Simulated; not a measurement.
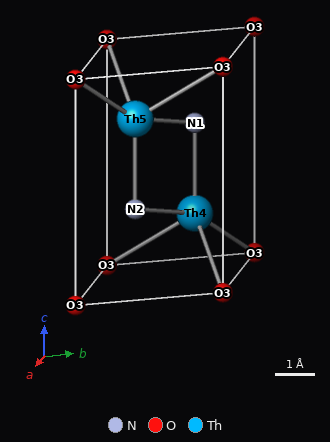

Fig. 1: The starting structure (ball-and-stick view of the cell of the calculation, seen slightly off an axis; atoms are numbered from 1 in the order of the input).

# Geometry relaxation of Th2N2O (part 1 of 2)

The run: geometry relaxation of Th2N2O (P-3m1, 5 atoms in the cell). Method and program: DFT PBE, scalar-relativistic, plane waves, PAW, no spin polarisation.

The structure derives from a Materials Project entry. Figures and captions count atoms from 1; the log counts them from 0 in places.

The input:
```yaml
crystal:
  lattice:
    - [4.069624076, -1.0e-10, 0.0]
    - [-2.0348120379, 3.5243978337, 0.0]
    - [0.0, 0.0, 6.1364745114]
  atoms:
    - { symbol: "N", position: [0.3333333333, 0.6666666667, 0.65244626] }
    - { symbol: "N", position: [0.6666666667, 0.3333333333, 0.34755374] }
    - { symbol: O, position: [0.0, 0.0, 0.0] }
    - { symbol: Th, position: [0.3333333333, 0.6666666667, 0.25214988] }
    - { symbol: Th, position: [0.6666666667, 0.3333333333, 0.74785012] }
basis:
  ecutwfc: 420
  ecutrho_ratio: 4
kpoints:
  mp_grid: { grid: [6, 6, 4] }
hamiltonian:
  xc: pbe
scf:
  occupations: { method: gaussian, width: 0.05 }
output:
  forces: true
  stress: true
  eigenvalues: true
relax:
  f_tol: 0.04
  max_steps: 40
  cell: { stress_tol: 0.4, fix: [volume] }
```

Machine: 8 threads of Arm Neoverse V1, 24 GiB of memory available, shared host.

Launched with:
```bash
dft run input.yaml --threads 8 --pin off --max-ram 12288MiB --backend cpu --events-out ev --progress --plain --runs-dir out
```

Output:
```
Engine: dft, aarch64-unknown-linux-gnu
Pseudopotentials: kind: paw
Pseudopotential: N, paw, valence charge 5, recommended cutoff 420 eV (normal), N.paw
Pseudopotential: O, paw, valence charge 6, recommended cutoff 420 eV (normal), O.paw
Pseudopotential: Th, paw, valence charge 12, recommended cutoff 420 eV (normal), Th.paw
Functional definition: PBE
  parameter kappa = 0.804
  parameter beta = 0.06672455060314922
  exchange = pbe_x(kappa = kappa, mu = beta*pi^2/3)
  correlation = pbe_c(beta = beta)
Crystal: 5 atoms, lattice volume = 88.015 Å³
Basis set: ecut = 420 eV, 1725 PW (Γ), exchange–correlation on 60×60×90 points (8 copies of the dense FFT grid, shifted against one another)
Bands: 25, of which v1, the nominal top of the filled ones, is band 20 counted from 1 (19 counted from 0)
Symmetry: 12 space group operations
Space group: P-3m1 (ITA 164), of the structure as read, at distance tolerance 4.4e-5 Å
k-points: 24 of 144
Non-local potential: N, projectors of the file, l = 0: 2, l = 1: 2, l = 2: 1
Non-local potential: O, projectors of the file, l = 0: 2, l = 1: 2, l = 2: 1
Non-local potential: Th, projectors of the file, l = 0: 3, l = 1: 2, l = 2: 2, l = 3: 3
PAW form: soft (Blöchl's): semilocal exchange-correlation on the pseudo side does not see the compensation charge
PAW one-centre angular grid: N, 110 points (default); XC on 64 Gauss nodes
PAW one-centre angular grid: O, 110 points (default); XC on 64 Gauss nodes
PAW one-centre angular grid: Th, 590 points (default); XC on 64 Gauss nodes
Initial density: superposition of atomic densities (neutral atoms: chi_scale 0, normalization atom), corrected by the library's trained network
Initial wavefunctions: pseudopotential atomic-orbital guess
Functional: x = pbe(κ = 0.804, μ = 0.2195149727645171), c = pbe(β = 0.06672455060314922)
SCF iter   1: F=—  HF=-27811.270921 eV  |F-HF|=—  |Δ(HF+E_count)|=         —  Δρ=3.32e-3  dr2=4.63e-3  ethr=1.77e-3  ⟨swp⟩=5.3  Hψ=2742  notcnv=0
preconditioner: auto → Resta (q_TF=auto, 2.392 Å⁻¹)  ε∞=5.1  [insulator: Δε(μ)=1.996 eV  Ē_g=11.736 eV  σ=0.050 eV  W_gap=1.00  n_scr=22 (ndim 8)  ℏωp=23.7 eV  f_vac=0.003  D(μ)=0.00/eV (n_scr^D=0)  ε∞_Penn≈5.1]
SCF iter   2: F=—  HF=-27811.273684 eV  |F-HF|=—  |Δ(HF+E_count)|=   2.76e-3  Δρ=1.87e-3  dr2=1.10e-3  ethr=1.16e-5  ⟨swp⟩=2.0  Hψ=1320  notcnv=0  defer=5
SCF iter   3: F=—  HF=-27811.275478 eV  |F-HF|=—  |Δ(HF+E_count)|=   1.79e-3  Δρ=9.79e-4  dr2=6.77e-4  ethr=2.74e-6  ⟨swp⟩=2.0  Hψ=1007  notcnv=0  defer=5
SCF iter   4: F=—  HF=-27811.275658 eV  |F-HF|=—  |Δ(HF+E_count)|=   1.80e-4  Δρ=1.38e-4  dr2=1.56e-5  ethr=1.69e-6  ⟨swp⟩=2.0  Hψ=786  notcnv=0  defer=5
SCF iter   5: F=—  HF=-27811.275633 eV  |F-HF|=—  |Δ(HF+E_count)|=   2.48e-5  Δρ=9.27e-5  dr2=8.18e-6  ethr=3.90e-8  ⟨swp⟩=2.0  Hψ=1008  notcnv=0  defer=5
SCF iter   6: F=—  HF=-27811.275632 eV  |F-HF|=—  |Δ(HF+E_count)|=   7.96e-7  Δρ=2.37e-5  dr2=5.86e-7  ethr=2.04e-8  ⟨swp⟩=2.0  Hψ=840  notcnv=0  defer=5
SCF iter   7: F=-27811.275633 eV  HF=-27811.275633 eV  |F-HF|=3.39e-8  |Δ(HF+E_count)|=   1.98e-7  Δρ=6.45e-6  dr2=4.26e-8  ethr=2.50e-10  ⟨swp⟩=12.5  Hψ=2971  notcnv=0
SCF 1 converged in 7 iterations: F = -27811.275633 eV  dr2 = 4.26e-8
  greatest PAW one-centre occupation: 0.979 electrons in one spin orbital (limit 2), on the Th atom at site 4 (counted from 0), in its partial waves of l = 0
relax step   1: F+E_penalty+E_count = -27811.27563272 eV  Δ(F+E_penalty+E_count) = +0.000e0 eV  max|allowed force component| = 9.939e-1 eV/Å  Δτ_max = 0.0000 Å  P = -12.430 GPa  Ω = 88.015 Å³  fix = [volume]  reactions: volume -12.430 GPa  (7 SCF iters, dr2 threshold 1.00e-7 eV, accepted)
Initial density: handed on by an earlier stage of this run
Initial wavefunctions: those handed on with the density
iter 1 solved again at ethr=1.85e-3 eV; its pass at ethr=3.10e-3 eV (dr2=7.38e-1 eV) is discarded
SCF iter   1: F=—  HF=-27810.898529 eV  |F-HF|=—  |Δ(HF+E_count)|=         —  Δρ=2.50e-2  dr2=7.39e-1  ethr=1.85e-3  ⟨swp⟩=1.0  Hψ=4810  notcnv=0
preconditioner: auto → Resta (q_TF=auto, 2.392 Å⁻¹)  ε∞=5.0  [insulator: Δε(μ)=1.669 eV  Ē_g=11.816 eV  σ=0.050 eV  W_gap=1.00  n_scr=22 (ndim 8)  ℏωp=23.7 eV  f_vac=0.000  D(μ)=0.00/eV (n_scr^D=0)  ε∞_Penn≈5.0]
SCF iter   2: F=—  HF=-27810.767784 eV  |F-HF|=—  |Δ(HF+E_count)|=   1.31e-1  Δρ=1.07e-2  dr2=1.07e-1  ethr=1.85e-3  ⟨swp⟩=2.4  Hψ=964  notcnv=0
SCF iter   3: F=—  HF=-27810.752562 eV  |F-HF|=—  |Δ(HF+E_count)|=   1.52e-2  Δρ=5.84e-3  dr2=3.15e-2  ethr=2.69e-4  ⟨swp⟩=3.2  Hψ=1194  notcnv=0  defer=24
SCF iter   4: F=—  HF=-27810.750039 eV  |F-HF|=—  |Δ(HF+E_count)|=   2.52e-3  Δρ=1.96e-3  dr2=3.12e-3  ethr=7.87e-5  ⟨swp⟩=2.2  Hψ=953  notcnv=0  defer=24
SCF iter   5: F=—  HF=-27810.749974 eV  |F-HF|=—  |Δ(HF+E_count)|=   6.47e-5  Δρ=8.55e-4  dr2=4.23e-4  ethr=7.79e-6  ⟨swp⟩=2.0  Hψ=825  notcnv=0  defer=24
SCF iter   6: F=—  HF=-27810.750179 eV  |F-HF|=—  |Δ(HF+E_count)|=   2.05e-4  Δρ=1.57e-4  dr2=2.69e-5  ethr=1.06e-6  ⟨swp⟩=2.6  Hψ=1048  notcnv=0  defer=23
SCF iter   7: F=—  HF=-27810.750205 eV  |F-HF|=—  |Δ(HF+E_count)|=   2.67e-5  Δρ=2.85e-5  dr2=1.63e-6  ethr=6.74e-8  ⟨swp⟩=2.5  Hψ=1005  notcnv=0  defer=23
SCF iter   8: F=-27810.750206 eV  HF=-27810.750206 eV  |F-HF|=3.11e-8  |Δ(HF+E_count)|=   7.84e-7  Δρ=7.40e-6  dr2=5.55e-8  ethr=1.25e-9  ⟨swp⟩=12.8  Hψ=3256  notcnv=0
SCF 2 converged in 8 iterations: F = -27810.750206 eV  dr2 = 5.55e-8
relax step   2: F+E_penalty+E_count = -27810.75020629 eV  Δ(F+E_penalty+E_count) = +5.254e-1 eV  max|allowed force component| = 4.079e0 eV/Å  Δτ_max = 0.1964 Å  P = -1.576 GPa  Ω = 88.015 Å³  fix = [volume]  (8 SCF iters, dr2 threshold 5.00e-7 eV, rejected (line search))
iter 1 solved again at ethr=1.20e-3 eV; its pass at ethr=3.10e-3 eV (dr2=4.78e-1 eV) is discarded
SCF iter   1: F=—  HF=-27811.447267 eV  |F-HF|=—  |Δ(HF+E_count)|=         —  Δρ=2.04e-2  dr2=4.91e-1  ethr=1.20e-3  ⟨swp⟩=1.0  Hψ=4741  notcnv=0
preconditioner: auto → Resta (q_TF=auto, 2.392 Å⁻¹)  ε∞=5.1  [insulator: Δε(μ)=1.762 eV  Ē_g=11.709 eV  σ=0.050 eV  W_gap=1.00  n_scr=22 (ndim 8)  ℏωp=23.7 eV  f_vac=0.005  D(μ)=0.00/eV (n_scr^D=0)  ε∞_Penn≈5.1]
SCF iter   2: F=—  HF=-27811.365846 eV  |F-HF|=—  |Δ(HF+E_count)|=   8.14e-2  Δρ=8.59e-3  dr2=5.39e-2  ethr=1.20e-3  ⟨swp⟩=2.2  Hψ=983  notcnv=0
SCF iter   3: F=—  HF=-27811.356472 eV  |F-HF|=—  |Δ(HF+E_count)|=   9.37e-3  Δρ=4.09e-3  dr2=1.28e-2  ethr=1.35e-4  ⟨swp⟩=3.0  Hψ=1162  notcnv=0  defer=24
SCF iter   4: F=—  HF=-27811.355841 eV  |F-HF|=—  |Δ(HF+E_count)|=   6.31e-4  Δρ=1.09e-3  dr2=9.73e-4  ethr=3.19e-5  ⟨swp⟩=2.3  Hψ=987  notcnv=0  defer=24
SCF iter   5: F=—  HF=-27811.355964 eV  |F-HF|=—  |Δ(HF+E_count)|=   1.23e-4  Δρ=6.08e-4  dr2=2.77e-4  ethr=2.43e-6  ⟨swp⟩=2.0  Hψ=817  notcnv=0  defer=24
SCF iter   6: F=—  HF=-27811.356076 eV  |F-HF|=—  |Δ(HF+E_count)|=   1.12e-4  Δρ=2.72e-4  dr2=7.03e-5  ethr=6.92e-7  ⟨swp⟩=2.4  Hψ=853  notcnv=0  defer=24
SCF iter   7: F=—  HF=-27811.356095 eV  |F-HF|=—  |Δ(HF+E_count)|=   1.92e-5  Δρ=6.10e-5  dr2=3.74e-6  ethr=1.76e-7  ⟨swp⟩=2.6  Hψ=1009  notcnv=0  defer=24
SCF iter   8: F=—  HF=-27811.356095 eV  |F-HF|=—  |Δ(HF+E_count)|=   2.43e-7  Δρ=6.65e-6  dr2=6.03e-8  ethr=9.35e-9  ⟨swp⟩=2.6  Hψ=982  notcnv=0  defer=24
SCF iter   9: F=-27811.356095 eV  HF=-27811.356095 eV  |F-HF|=6.88e-10  |Δ(HF+E_count)|=   4.76e-8  Δρ=9.78e-7  dr2=1.12e-9  ethr=8.00e-12  ⟨swp⟩=11.7  Hψ=3588  notcnv=0
SCF 3 converged in 9 iterations: F = -27811.356095 eV  dr2 = 1.12e-9
relax step   3: F+E_penalty+E_count = -27811.35609462 eV  Δ(F+E_penalty+E_count) = -8.046e-2 eV  max|allowed force component| = 1.732e-1 eV/Å  Δτ_max = 0.0479 Å  P = -10.074 GPa  Ω = 88.015 Å³  energy of the carried Pulay correction = -3.247e-17 eV  fix = [volume]  reactions: volume -10.074 GPa  (9 SCF iters, accepted)
iter 1 solved again at ethr=3.57e-5 eV; its pass at ethr=3.10e-3 eV (dr2=1.43e-2 eV) is discarded
SCF iter   1: F=—  HF=-27811.366824 eV  |F-HF|=—  |Δ(HF+E_count)|=         —  Δρ=3.17e-3  dr2=1.43e-2  ethr=3.57e-5  ⟨swp⟩=1.3  Hψ=4344  notcnv=0
preconditioner: auto → Resta (q_TF=auto, 2.392 Å⁻¹)  ε∞=5.0  [insulator: Δε(μ)=1.846 eV  Ē_g=11.815 eV  σ=0.050 eV  W_gap=1.00  n_scr=22 (ndim 8)  ℏωp=23.7 eV  f_vac=0.000  D(μ)=0.00/eV (n_scr^D=0)  ε∞_Penn≈5.0]
SCF iter   2: F=—  HF=-27811.364643 eV  |F-HF|=—  |Δ(HF+E_count)|=   2.18e-3  Δρ=1.43e-3  dr2=1.98e-3  ethr=3.57e-5  ⟨swp⟩=2.0  Hψ=853  notcnv=0
SCF iter   3: F=—  HF=-27811.364368 eV  |F-HF|=—  |Δ(HF+E_count)|=   2.74e-4  Δρ=7.07e-4  dr2=5.83e-4  ethr=4.95e-6  ⟨swp⟩=2.0  Hψ=816  notcnv=0
SCF iter   4: F=—  HF=-27811.364341 eV  |F-HF|=—  |Δ(HF+E_count)|=   2.77e-5  Δρ=2.36e-4  dr2=4.66e-5  ethr=1.46e-6  ⟨swp⟩=2.4  Hψ=935  notcnv=0
SCF iter   5: F=—  HF=-27811.364328 eV  |F-HF|=—  |Δ(HF+E_count)|=   1.24e-5  Δρ=1.19e-4  dr2=9.83e-6  ethr=1.17e-7  ⟨swp⟩=2.0  Hψ=923  notcnv=0
SCF iter   6: F=—  HF=-27811.364331 eV  |F-HF|=—  |Δ(HF+E_count)|=   2.33e-6  Δρ=3.80e-5  dr2=1.07e-6  ethr=2.46e-8  ⟨swp⟩=2.0  Hψ=797  notcnv=0
SCF iter   7: F=-27811.364331 eV  HF=-27811.364331 eV  |F-HF|=1.92e-8  |Δ(HF+E_count)|=   6.45e-7  Δρ=6.48e-6  dr2=3.40e-8  ethr=1.25e-9  ⟨swp⟩=8.4  Hψ=2953  notcnv=0
SCF 4 converged in 7 iterations: F = -27811.364331 eV  dr2 = 3.40e-8
relax step   4: F+E_penalty+E_count = -27811.36433119 eV  Δ(F+E_penalty+E_count) = -8.237e-3 eV  max|allowed force component| = 6.242e-2 eV/Å  Δτ_max = 0.0207 Å  P = -8.994 GPa  Ω = 88.015 Å³  energy of the carried Pulay correction = +1.299e-16 eV  fix = [volume]  reactions: volume -8.994 GPa  (7 SCF iters, dr2 threshold 5.00e-7 eV, accepted)
iter 1 solved again at ethr=6.17e-7 eV; its pass at ethr=3.10e-3 eV (dr2=2.47e-4 eV) is discarded
SCF iter   1: F=—  HF=-27811.364554 eV  |F-HF|=—  |Δ(HF+E_count)|=         —  Δρ=4.18e-4  dr2=2.42e-4  ethr=6.17e-7  ⟨swp⟩=2.6  Hψ=3832  notcnv=0
preconditioner: auto → Resta (q_TF=auto, 2.392 Å⁻¹)  ε∞=5.0  [insulator: Δε(μ)=1.825 eV  Ē_g=11.802 eV  σ=0.050 eV  W_gap=1.00  n_scr=22 (ndim 8)  ℏωp=23.7 eV  f_vac=0.000  D(μ)=0.00/eV (n_scr^D=0)  ε∞_Penn≈5.0]
SCF iter   2: F=—  HF=-27811.364504 eV  |F-HF|=—  |Δ(HF+E_count)|=   4.97e-5  Δρ=1.76e-4  dr2=2.82e-5  ethr=6.04e-7  ⟨swp⟩=2.0  Hψ=859  notcnv=0
SCF iter   3: F=—  HF=-27811.364499 eV  |F-HF|=—  |Δ(HF+E_count)|=   5.18e-6  Δρ=8.19e-5  dr2=7.12e-6  ethr=7.05e-8  ⟨swp⟩=2.0  Hψ=819  notcnv=0
SCF iter   4: F=—  HF=-27811.364498 eV  |F-HF|=—  |Δ(HF+E_count)|=   7.13e-7  Δρ=2.33e-5  dr2=4.35e-7  ethr=1.78e-8  ⟨swp⟩=2.1  Hψ=925  notcnv=0
SCF iter   5: F=-27811.364498 eV  HF=-27811.364498 eV  |F-HF|=7.36e-9  |Δ(HF+E_count)|=   1.33e-8  Δρ=1.25e-5  dr2=9.99e-8  ethr=6.09e-10  ⟨swp⟩=6.9  Hψ=2765  notcnv=0
SCF 5 converged in 5 iterations: F = -27811.364498 eV  dr2 = 9.99e-8
relax step   5: F+E_penalty+E_count = -27811.36449826 eV  Δ(F+E_penalty+E_count) = -1.671e-4 eV  max|allowed force component| = 6.087e-3 eV/Å  Δτ_max = 0.0027 Å  P = -9.136 GPa  Ω = 88.015 Å³  energy of the carried Pulay correction = +6.494e-17 eV  fix = [volume]  reactions: volume -9.136 GPa  (5 SCF iters, dr2 threshold 2.44e-7 eV, accepted)
Basis set: ecut = 420 eV, 1725 PW (Γ), exchange–correlation on 54×54×90 points (8 copies of the dense FFT grid, shifted against one another)
Initial wavefunctions: pseudopotential atomic-orbital guess (no wavefunctions were taken with the density)
iter 1 solved again at ethr=1.92e-8 eV; its pass at ethr=3.10e-3 eV (dr2=7.69e-6 eV) is discarded
SCF iter   1: F=—  HF=-27811.366027 eV  |F-HF|=—  |Δ(HF+E_count)|=         —  Δρ=1.79e-4  dr2=2.99e-6  ethr=1.92e-8  ⟨swp⟩=5.0  Hψ=4994  notcnv=0
preconditioner: auto → Resta (q_TF=auto, 2.392 Å⁻¹)  ε∞=5.0  [insulator: Δε(μ)=1.829 eV  Ē_g=11.803 eV  σ=0.050 eV  W_gap=1.00  n_scr=22 (ndim 8)  ℏωp=23.7 eV  f_vac=0.000  D(μ)=0.00/eV (n_scr^D=0)  ε∞_Penn≈5.0]
SCF iter   2: F=—  HF=-27811.366052 eV  |F-HF|=—  |Δ(HF+E_count)|=   2.50e-5  Δρ=9.26e-5  dr2=8.51e-7  ethr=7.49e-9  ⟨swp⟩=2.0  Hψ=842  notcnv=0
SCF iter   3: F=—  HF=-27811.366063 eV  |F-HF|=—  |Δ(HF+E_count)|=   1.03e-5  Δρ=3.28e-5  dr2=6.59e-7  ethr=2.13e-9  ⟨swp⟩=2.0  Hψ=1028  notcnv=0
SCF iter   4: F=—  HF=-27811.366063 eV  |F-HF|=—  |Δ(HF+E_count)|=   1.89e-7  Δρ=3.04e-6  dr2=5.87e-9  ethr=1.65e-9  ⟨swp⟩=2.0  Hψ=866  notcnv=0
SCF iter   5: F=-27811.366063 eV  HF=-27811.366063 eV  |F-HF|=1.36e-9  |Δ(HF+E_count)|=   4.85e-9  Δρ=1.62e-6  dr2=2.14e-9  ethr=8.00e-12  ⟨swp⟩=8.4  Hψ=2582  notcnv=0
SCF 6 converged in 5 iterations: F = -27811.366063 eV  dr2 = 2.14e-9
relax step   6: F+E_penalty+E_count = -27811.36606270 eV  Δ(F+E_penalty+E_count) = -1.564e-3 eV  max|allowed force component| = 4.904e-3 eV/Å  Δτ_max = 0.0000 Å  P = -9.111 GPa  Ω = 88.015 Å³  fix = [volume]  reactions: volume -9.111 GPa  stress off target by 1.85e-1 GPa on what of the cell is left free  SCF on the basis re-selected at this cell (its energy is not comparable with the rows above)  (5 SCF iters)
```

Cost: the PBE fixed-volume relaxation behind this (5 atoms in its input) took 5.3 s of wall time on 8 threads of Arm Neoverse V1. The machine was shared, so the time is rough. The program was a development build.
